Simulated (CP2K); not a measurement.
# Co: what the fields show

Input

```
&GLOBAL
  PROJECT co_scf
  RUN_TYPE ENERGY_FORCE
  PRINT_LEVEL LOW
&END GLOBAL
&FORCE_EVAL
  METHOD QS
  STRESS_TENSOR ANALYTICAL
  &DFT
    BASIS_SET_FILE_NAME BASIS_MOLOPT_UZH
    POTENTIAL_FILE_NAME POTENTIAL_UZH
    UKS T
    MULTIPLICITY 5
    &MGRID
      CUTOFF 850
      REL_CUTOFF 60
      NGRIDS 4
    &END MGRID
    &QS
      METHOD GPW
      EPS_DEFAULT 1.0E-10
    &END QS
    &KPOINTS
      SCHEME MONKHORST-PACK 12 12 7
      GAMMA_CENTERED T
      SYMMETRY T
      SYMMETRY_BACKEND SPGLIB
    &END KPOINTS
    &SCF
      SCF_GUESS ATOMIC
      EPS_SCF 1.0E-6
      MAX_SCF 150
      ADDED_MOS 16 20
      CHOLESKY OFF
      EPS_EIGVAL 1.0E-7
      &DIAGONALIZATION ON
        ALGORITHM STANDARD
      &END DIAGONALIZATION
      &MIXING ON
        METHOD PULAY_MIXING
        ALPHA 0.4
        BETA 1.5
        NBUFFER 6
      &END MIXING
      &SMEAR ON
        METHOD FERMI_DIRAC
        ELECTRONIC_TEMPERATURE [K] 580.226
      &END SMEAR
    &END SCF
    &XC
      &XC_FUNCTIONAL
        &PBE
          PARAMETRIZATION PBESOL
        &END PBE
      &END XC_FUNCTIONAL
    &END XC
    &PRINT
      &KPOINTS ON
      &END KPOINTS
      &MULLIKEN ON
      &END MULLIKEN
      &MO ON
        ENERGIES T
        OCCUPATION_NUMBERS T
        &EACH
          QS_SCF 0
        &END EACH
        ADD_LAST NUMERIC
      &END MO
      &LOWDIN ON
      &END LOWDIN
      &HIRSHFELD ON
        SHAPE_FUNCTION DENSITY
      &END HIRSHFELD
      &E_DENSITY_CUBE ON
        STRIDE 2
      &END E_DENSITY_CUBE
      &V_HARTREE_CUBE ON
        STRIDE 2
      &END V_HARTREE_CUBE
      &ELF_CUBE ON
        STRIDE 2
      &END ELF_CUBE
    &END PRINT
  &END DFT
  &SUBSYS
    &CELL
      A 2.4873648738 0.0000000000 0.0000000000
      B -1.2436824369 2.1541211692 0.0000000000
      C 0.0000000000 0.0000000000 4.0632895034
      PERIODIC XYZ
    &END CELL
    &COORD
      SCALED
      Co  0.3333333333 0.6666666667 0.7401390000
      Co  0.6666666667 0.3333333333 0.2598610000
    &END COORD
    &KIND Co
      BASIS_SET TZVP-MOLOPT-PBE-GTH-q17
      POTENTIAL GTH-PBE-q17
      MAGNETIZATION 2.0
    &END KIND
    &PRINT
      &ATOMIC_COORDINATES ON
      &END ATOMIC_COORDINATES
      &CELL ON
      &END CELL
      &SYMMETRY ON
      &END SYMMETRY
    &END PRINT
  &END SUBSYS
  &PRINT
    &FORCES ON
    &END FORCES
    &STRESS_TENSOR ON
    &END STRESS_TENSOR
  &END PRINT
&END FORCE_EVAL
```

Launched as:

```sh
OMP_NUM_THREADS=1 cp2k.psmp -i co_scf.inp -o co_scf.out
```

Below, planes, directions and counts refer to the conventional cell (a = 2.49 Å, b = 2.49 Å, c = 4.06 Å, α = 90.00°, β = 90.00°, γ = 120.00°).

Space group P-3m1; a structure from a database of computed crystals, not necessarily the ambient phase; not relaxed (largest force 0.4 eV/Å); computed pressure about −8 GPa in this cell; spin-polarised.

All numbers below come from CP2K, Kohn-Sham DFT of a periodic cell, PBEsol, GTH-PBE with UZH-TZVP basis.

In a pseudopotential calculation such maps are meaningful between the atoms, not at the nuclei.

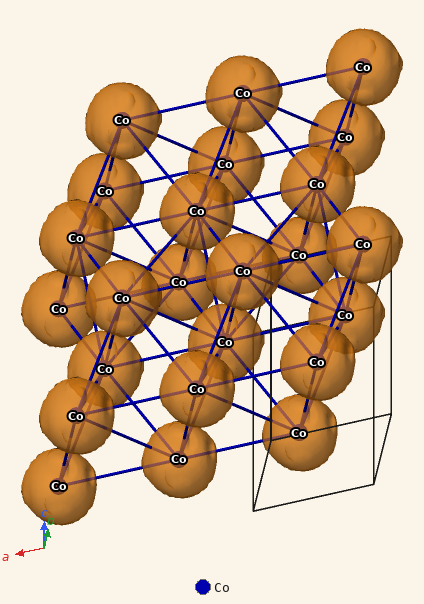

Figure 1. Isosurface of the spin density at +0.2 e/Å³ (orange), seen at an oblique angle. Sticks mark near contacts.

> Describe the spin distribution.

The spin density sits on Co: +1.7 μB (×2) in one cell of 2 atoms: parallel moments (a ferromagnetic arrangement) in this solution. The cell of the calculation (2 atoms) carries 3.4 μB of net spin moment.

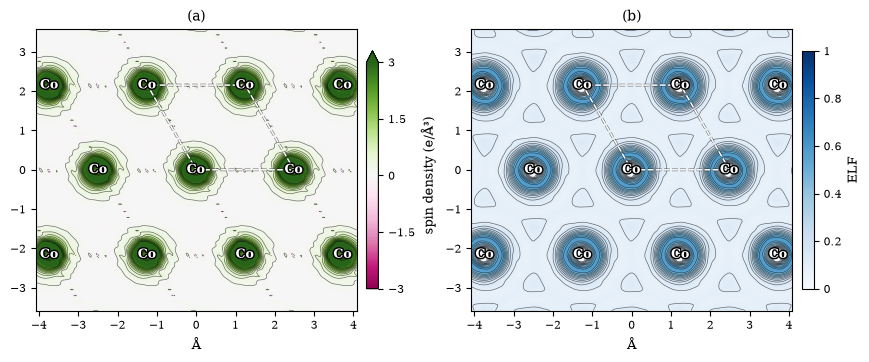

Figure 2. (a) spin density (up minus down); (b) electron localisation function of the up spins on the (001) plane of the conventional cell.

> What does the map show?

The section cuts through Co sites. Co–Co (2.49 Å): the ELF is about 0.10 at the midpoint. The features right at Co lie inside the core regions, where the map follows smoothed inner orbitals and isn't to be read closely.

Time and hardware: the PBEsol single point behind this (2 atoms in its input) took 4.4 min of wall time on one thread of Arm Neoverse V1. The host was shared with other jobs.
